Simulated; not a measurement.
# Counting the atoms in a cell of LaMg₃

LaMg₃ (space group Fm3̄m, No. 225); a = 7.428 Å. Cell and atoms were relaxed with PBEsol.

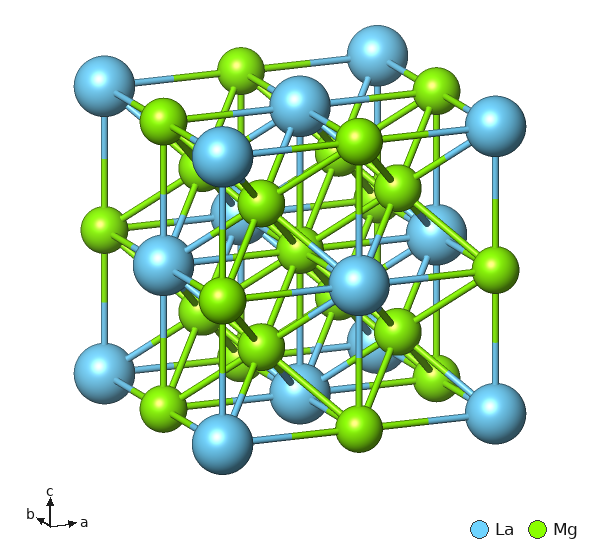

The picture shows more atoms than one cell owns: a corner is shared by eight cells, an edge by four and a face by two. That gives:

| element | place | drawn | share of each | atoms |
| --- | --- | --- | --- | --- |
| La | at a corner | 8 | 1/8 | 1 |
| La | on a face | 6 | 1/2 | 3 |
| Mg | on an edge | 12 | 1/4 | 3 |
| Mg | inside | 9 | 1 | 9 |

So the cell holds 4 La and 12 Mg, which is four formula units of LaMg₃.

Its volume is 409.89 Å³ and the atoms in it weigh 847.28 u, so the density is 847.28 × 1.6605 / 409.89 = 3.43 g/cm³.

Run time: 30 s on 1 thread of AMD EPYC 7R13 (Zen 3), shared host (cell relaxation, PBEsol, LaMg3, 4 atoms, k-mesh 10×10×10, cutoff 420 eV).
